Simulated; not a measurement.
# LiMg: energies, forces and stress near the listed structure, part 2 of 2

Aim: see how energy, forces, stress and gap of LiMg answer to moves of single atoms, random distortions, further strains and shifts, distortions that keep the symmetry. Nothing is relaxed unless a step says so.

DFT PBE, scalar-relativistic, plane waves, PAW. Earlier steps stand in the parts before.

**7. A distortion of lower symmetry**

Against the listed cell: strain xx, yy, zz, yz, xz, xy = +4.9, +4.9, +4.9, -2.0, -2.0, -2.0 %.

input.yaml reads:

```yaml
crystal:
  lattice:
    - [3.5830868131, -0.06830652, -0.06830652]
    - [-0.06830652, 3.5830868131, -0.06830652]
    - [-0.06830652, -0.06830652, 3.5830868131]
  atoms:
    - { symbol: Li, position: [0.0, 0.0, 0.0] }
    - { symbol: Mg, position: [0.5, 0.5, 0.5] }
basis:
  ecutwfc: 420
kpoints:
  mp_grid: { grid: [12, 12, 12] }
hamiltonian:
  xc: pbe
scf:
  occupations: { method: gaussian, width: 0.1 }
output:
  forces: true
  stress: true
  eigenvalues: true
```

What it wrote (excerpt; [...] marks lines left out):

```text
Warning: RAYON_NUM_THREADS=1 ignored (pool sized by the plan → 1); use --threads N
[...]
Pseudopotentials: kind: paw
Pseudopotential: Li, paw, valence charge 3, recommended cutoff 420 eV (normal), Li.paw
Pseudopotential: Mg, paw, valence charge 10, recommended cutoff 420 eV (normal), Mg.paw
Functional definition: PBE
[...]
Crystal: 2 atoms, lattice volume = 45.951 Å³
Basis set: ecut = 420 eV, 889 PW (Γ), exchange–correlation on 48×48×48 points (8 copies of the dense FFT grid, shifted against one another)
Bands: 11, of which v1, the nominal top of the filled ones, is band 7 counted from 1 (6 counted from 0)
Symmetry: 12 space group operations
Space group: R-3m (ITA 166), of the structure as read, at distance tolerance 3.6e-5 Å
k-points: 189 of 1728
[...]
SCF iter   1: F=—  HF=-2128.550495 eV  |F-HF|=—  |Δ(HF+E_count)|=         —  Δρ=4.94e-4  dr2=7.08e-5  ethr=1.77e-3  ⟨swp⟩=5.0  Hψ=12325  notcnv=0
[...]
SCF iter   6: F=-2128.550453 eV  HF=-2128.550453 eV  |F-HF|=3.17e-9  |Δ(HF+E_count)|=   1.93e-8  Δρ=3.14e-6  dr2=1.42e-9  ethr=1.33e-10  ⟨swp⟩=2.9  Hψ=7804  notcnv=0
[...]
SCF converged after 6 iterations
Free energy (F): -2128.550453 eV
[...]
E sigma→0 (E₀):  -2128.547407 eV
Entropy (-TS):   -0.006093 eV (-3.046 meV/atom)
Fermi energy:    2.996393 eV
[...]
--- Forces (eV/Å), atoms counted from 1 ---
  atom   1  Li    -0.00000000     0.00000000     0.00000000
  atom   2  Mg     0.00000000    -0.00000000    -0.00000000
[...]
--- Stress (GPa, compression-positive) ---
       -2.494603       0.958506       0.958506
        0.958506      -2.494603       0.958506
        0.958506       0.958506      -2.494603
  P = ⅓ Tr σ = -2.4946 GPa (-24.946 kbar)
--- Band table (eV; the first three rows and the last of 189) ---
  k-point 0: bands = ["-73.1044", "-43.3726", "-39.8624", "-39.8536", "-39.8536", "-2.2297", "7.3766", "7.7395", "7.7395", "8.5814", "8.5814"]
[...]
```

Run time: 3.9 s. Hardware: 1 thread of an Arm CPU, shared host; peak memory 0.35 GiB.

**8. A random distortion, cell strained**

Against the listed cell: strain xx, yy, zz, yz, xz, xy = +4.9, +4.9, +4.7, -0.1, +0.5, -0.2 %; atoms moved by 0.25 Å root mean square, at most 0.25 Å.

input.yaml reads:

```yaml
crystal:
  lattice:
    - [3.5834966522, -0.006830652, 0.01707663]
    - [-0.006830652, 3.5841455642, -0.0019125826]
    - [0.01707663, -0.0019125826, 3.5764269274]
  atoms:
    - { symbol: Li, position: [-0.0592593504, -0.0035721334, -0.0428216809] }
    - { symbol: Mg, position: [0.5592593504, 0.5035721334, 0.5428216809] }
basis:
  ecutwfc: 420
kpoints:
  mp_grid: { grid: [10, 10, 10] }
hamiltonian:
  xc: pbe
scf:
  occupations: { method: gaussian, width: 0.1 }
output:
  forces: true
  stress: true
  eigenvalues: true
```

What it wrote (excerpt; [...] marks lines left out):

```text
Warning: RAYON_NUM_THREADS=1 ignored (pool sized by the plan → 1); use --threads N
[...]
[... 4 set-up lines as earlier in the session ...]
[...]
Crystal: 2 atoms, lattice volume = 45.934 Å³
Basis set: ecut = 420 eV, 903 PW (Γ), exchange–correlation on 48×48×48 points (8 copies of the dense FFT grid, shifted against one another)
Bands: 11, of which v1, the nominal top of the filled ones, is band 7 counted from 1 (6 counted from 0)
Symmetry: 1 space group operations
Space group: P1 (ITA 1), of the structure as read, at distance tolerance 3.6e-5 Å
k-points: 504 of 1000 (time reversal used)
[...]
SCF iter   1: F=—  HF=-2128.367232 eV  |F-HF|=—  |Δ(HF+E_count)|=         —  Δρ=6.11e-4  dr2=2.34e-4  ethr=1.77e-3  ⟨swp⟩=5.0  Hψ=32931  notcnv=0
[...]
SCF iter   6: F=-2128.367087 eV  HF=-2128.367087 eV  |F-HF|=4.44e-9  |Δ(HF+E_count)|=   4.98e-8  Δρ=3.93e-6  dr2=2.00e-9  ethr=3.42e-10  ⟨swp⟩=3.2  Hψ=21043  notcnv=0
[...]
SCF converged after 6 iterations
Free energy (F): -2128.367087 eV
[...]
E sigma→0 (E₀):  -2128.365820 eV
Entropy (-TS):   -0.002534 eV (-1.267 meV/atom)
Fermi energy:    3.009199 eV
[...]
--- Forces (eV/Å), atoms counted from 1 ---
  atom   1  Li     0.64958403     0.06178727     0.52682278
  atom   2  Mg    -0.64958585    -0.06178937    -0.52682428
[...]
--- Stress (GPa, compression-positive) ---
       -1.877542       0.241885       1.226879
        0.241885      -0.466445       0.161917
        1.226879       0.161917      -1.257069
  P = ⅓ Tr σ = -1.2004 GPa (-12.004 kbar)
--- Band table (eV; the first three rows and the last of 504) ---
  k-point 0: bands = ["-73.1046", "-43.4252", "-39.8633", "-39.8563", "-39.8521", "-2.2272", "7.4726", "7.5948", "7.6955", "8.5078", "8.5266"]
[...]
```

It took 17 s on 1 thread of an Arm CPU, shared host; peak memory 0.56 GiB.

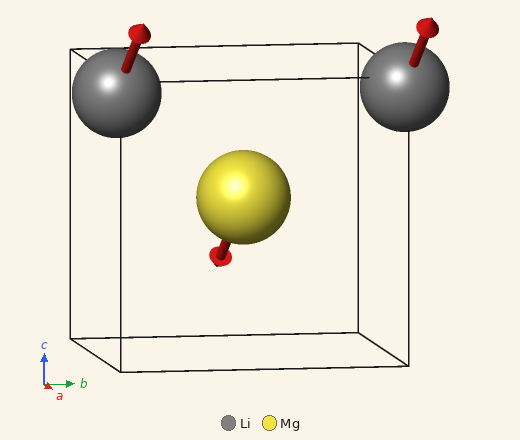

The distorted cell with the forces as red arrows; the longest stands for 0.84 eV/Å.

**9. A distortion of lower symmetry**

What differs from the listed cell: strain xx, yy, zz, yz, xz, xy = -4.5, -1.8, +2.8, +0.0, +0.0, -0.7 %; atoms moved by 0.03 Å root mean square, at most 0.03 Å.

input.yaml reads:

```yaml
crystal:
  lattice:
    - [3.2601335866, -0.023121757, 0.0]
    - [-0.023121757, 3.3551138026, 0.0]
    - [0.0, 0.0, 3.512526178]
  atoms:
    - { symbol: Li, position: [0.0, 0.0, -0.0087839345] }
    - { symbol: Mg, position: [0.5, 0.5, 0.5087839345] }
basis:
  ecutwfc: 420
kpoints:
  mp_grid: { grid: [12, 12, 10] }
hamiltonian:
  xc: pbe
scf:
  occupations: { method: gaussian, width: 0.1 }
output:
  forces: true
  stress: true
  eigenvalues: true
```

What it wrote (excerpt; [...] marks lines left out):

```text
Warning: RAYON_NUM_THREADS=1 ignored (pool sized by the plan → 1); use --threads N
[...]
[... 4 set-up lines as earlier in the session ...]
[...]
Crystal: 2 atoms, lattice volume = 38.419 Å³
Basis set: ecut = 420 eV, 747 PW (Γ), exchange–correlation on 48×48×48 points (8 copies of the dense FFT grid, shifted against one another)
Bands: 11, of which v1, the nominal top of the filled ones, is band 7 counted from 1 (6 counted from 0)
Symmetry: 2 space group operations
Space group: P2 (ITA 3), of the structure as read, at distance tolerance 3.4e-5 Å
k-points: 444 of 1440 (time reversal used)
[...]
SCF iter   1: F=—  HF=-2128.594853 eV  |F-HF|=—  |Δ(HF+E_count)|=         —  Δρ=5.61e-4  dr2=1.26e-4  ethr=1.77e-3  ⟨swp⟩=5.0  Hψ=29073  notcnv=0
[...]
SCF iter   6: F=-2128.594651 eV  HF=-2128.594651 eV  |F-HF|=4.94e-10  |Δ(HF+E_count)|=   7.54e-9  Δρ=1.43e-6  dr2=2.64e-10  ethr=7.34e-11  ⟨swp⟩=2.7  Hψ=15801  notcnv=0
[...]
SCF converged after 6 iterations
Free energy (F): -2128.594651 eV
[...]
E sigma→0 (E₀):  -2128.592125 eV
Entropy (-TS):   -0.005052 eV (-2.526 meV/atom)
Fermi energy:    4.046674 eV
[...]
--- Forces (eV/Å), atoms counted from 1 ---
  atom   1  Li     0.00000000     0.00000000     0.14563272
  atom   2  Mg     0.00000000     0.00000000    -0.14563620
[...]
--- Stress (GPa, compression-positive) ---
        1.947892       0.321953       0.000000
        0.321953       1.740806       0.000000
        0.000000       0.000000       0.869243
  P = ⅓ Tr σ = 1.5193 GPa (15.193 kbar)
--- Band table (eV; the first three rows and the last of 444) ---
  k-point 0: bands = ["-71.7561", "-42.0012", "-38.5075", "-38.5053", "-38.5024", "-1.6772", "8.3206", "9.4114", "9.5846", "10.1579", "10.3866"]
[...]
```

It took 13 s on 1 thread of an Arm CPU, shared host; peak memory 0.48 GiB.

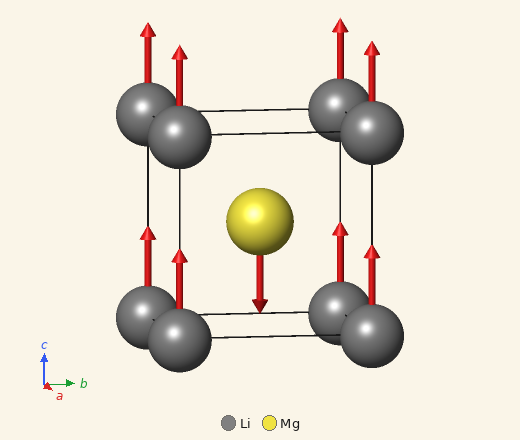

The distorted cell with the forces as red arrows; the longest stands for 0.15 eV/Å.

**10. A change within a subgroup**

What differs from the listed cell: strain xx, yy, zz, yz, xz, xy = +0.2, +0.2, +6.2, +0.0, +0.0, +0.0 %.

input.yaml reads:

```yaml
crystal:
  lattice:
    - [3.4232837096, 0.0, 0.0]
    - [0.0, 3.4232837096, 0.0]
    - [0.0, 0.0, 3.6282032696]
  atoms:
    - { symbol: Li, position: [0.0, 0.0, 0.0] }
    - { symbol: Mg, position: [0.5, 0.5, 0.5] }
basis:
  ecutwfc: 420
kpoints:
  mp_grid: { grid: [10, 10, 10] }
hamiltonian:
  xc: pbe
scf:
  occupations: { method: gaussian, width: 0.1 }
output:
  forces: true
  stress: true
  eigenvalues: true
```

What it wrote (excerpt; [...] marks lines left out):

```text
Warning: RAYON_NUM_THREADS=1 ignored (pool sized by the plan → 1); use --threads N
[...]
[... 4 set-up lines as earlier in the session ...]
[...]
Crystal: 2 atoms, lattice volume = 42.518 Å³
Basis set: ecut = 420 eV, 825 PW (Γ), exchange–correlation on 48×48×50 points (8 copies of the dense FFT grid, shifted against one another)
Bands: 11, of which v1, the nominal top of the filled ones, is band 7 counted from 1 (6 counted from 0)
Symmetry: 16 space group operations
Space group: P4/mmm (ITA 123), of the structure as read, at distance tolerance 3.5e-5 Å
k-points: 126 of 1000
[...]
SCF iter   1: F=—  HF=-2128.611844 eV  |F-HF|=—  |Δ(HF+E_count)|=         —  Δρ=4.98e-4  dr2=8.42e-5  ethr=1.77e-3  ⟨swp⟩=5.1  Hψ=8206  notcnv=0
[...]
SCF iter   6: F=-2128.611659 eV  HF=-2128.611659 eV  |F-HF|=6.93e-10  |Δ(HF+E_count)|=   9.59e-9  Δρ=1.59e-6  dr2=3.13e-10  ethr=6.03e-11  ⟨swp⟩=3.1  Hψ=4554  notcnv=0
[...]
SCF converged after 6 iterations
Free energy (F): -2128.611659 eV
[...]
E sigma→0 (E₀):  -2128.609841 eV
Entropy (-TS):   -0.003635 eV (-1.817 meV/atom)
Fermi energy:    3.433776 eV
[...]
--- Forces (eV/Å), atoms counted from 1 ---
  atom   1  Li    -0.00000000    -0.00000000     0.00000000
  atom   2  Mg     0.00000000     0.00000000     0.00000000
[...]
--- Stress (GPa, compression-positive) ---
       -0.954834       0.000000       0.000000
        0.000000      -0.954834       0.000000
        0.000000       0.000000      -1.540599
  P = ⅓ Tr σ = -1.1501 GPa (-11.501 kbar)
--- Band table (eV; the first three rows and the last of 126) ---
  k-point 0: bands = ["-72.5343", "-42.7909", "-39.2877", "-39.2840", "-39.2840", "-2.0093", "7.4404", "8.7538", "8.7538", "8.7892", "9.4983"]
[...]
```

It took 2.7 s on 1 thread of an Arm CPU, shared host; peak memory 0.32 GiB.

**11. All points side by side**

The summary covers parts 1 to 2.

| step | case | energy (meV/atom) | pressure (GPa) | largest force (eV/Å) | gap on the mesh (eV) |
| --- | --- | --- | --- | --- | --- |
| 2 | a distortion that keeps the symmetry | +0.0 | -1.5 | 0.00 | 0.00 |
| 3 | a change within the space group | +12.9 | -2.3 | 0.00 | 0.00 |
| 4 | a change within the space group | +3.0 | -1.7 | 0.00 | 0.00 |
| 5 | a distortion that keeps the symmetry | -0.3 | -1.5 | 0.00 | 0.00 |
| 6 | a single atom displaced | +0.6* | 0.5 | 0.31 | 0.00 |
| 7 | a distortion of lower symmetry | +26.9 | -2.5 | 0.00 | 0.00 |
| 8 | a random distortion, cell strained | +117.7* | -1.2 | 0.84 | 0.00 |
| 9 | a distortion of lower symmetry | +4.5* | 1.5 | 0.15 | 0.00 |
| 10 | a change within a subgroup | -4.3* | -1.2 | 0.00 | 0.00 |

Energies are counted from step 2, with the smearing taken to zero; a star marks another k mesh, which can shift energies by itself, so starred rows don't rank against the others. A gap of 0.00 means none on the mesh at this level.

**Reading.** Among the distorted cells of the listed formula and level the largest force, 0.84 eV/Å, comes in step 8, shared by 2 atoms. The distorted cells of the listed formula and level show no gap on the mesh.
